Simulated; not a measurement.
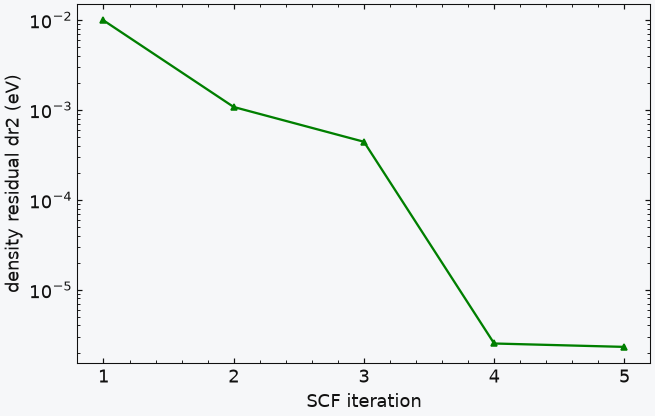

The plot shows the SCF iterations of a calculation: density residual dr2. The starting density is a sum of atomic densities corrected by a trained network.

TiAl3 (4 atoms in the cell), run with an electronic-structure code.

```
crystal:
  lattice:
    - [3.6329544473, 0.0, 0.0]
    - [0.0, 3.6329544473, 0.0]
    - [0.0, 0.0, 3.6329544473]
  atoms:
    - { symbol: Ti, position: [0.0, 0.0, 0.0] }
    - { symbol: Al, position: [0.5, 0.5, 0.0] }
    - { symbol: Al, position: [0.5, 0.0, 0.5] }
    - { symbol: Al, position: [0.0, 0.5, 0.5] }
  symmetry: { detect: false }
basis:
  ecutwfc: 420
kpoints:
  mp_grid: { grid: [12, 12, 12] }
hamiltonian:
  xc: pbe
scf:
  occupations: { method: tetrahedron_uncorrected }
output:
  forces: true
  eigenvalues: true
  stress: true
```

Run as:
```bash
dft run input.yaml --threads 1 --pin off --max-ram 2560MiB --backend cpu --events-out ev --progress --plain --runs-dir out
```

Did the calculation converge?

It did not finish: the time limit cut it off after 5 iterations. The residual is still falling at the last step (down to 2.3 × 10⁻⁶).

Cost: the run behind this (4 atoms in its input) was stopped at its time limit after 55 s of wall time on one thread of Arm Neoverse V2, with a peak memory of 0.85 GiB. The host was shared, and the program was a development build.
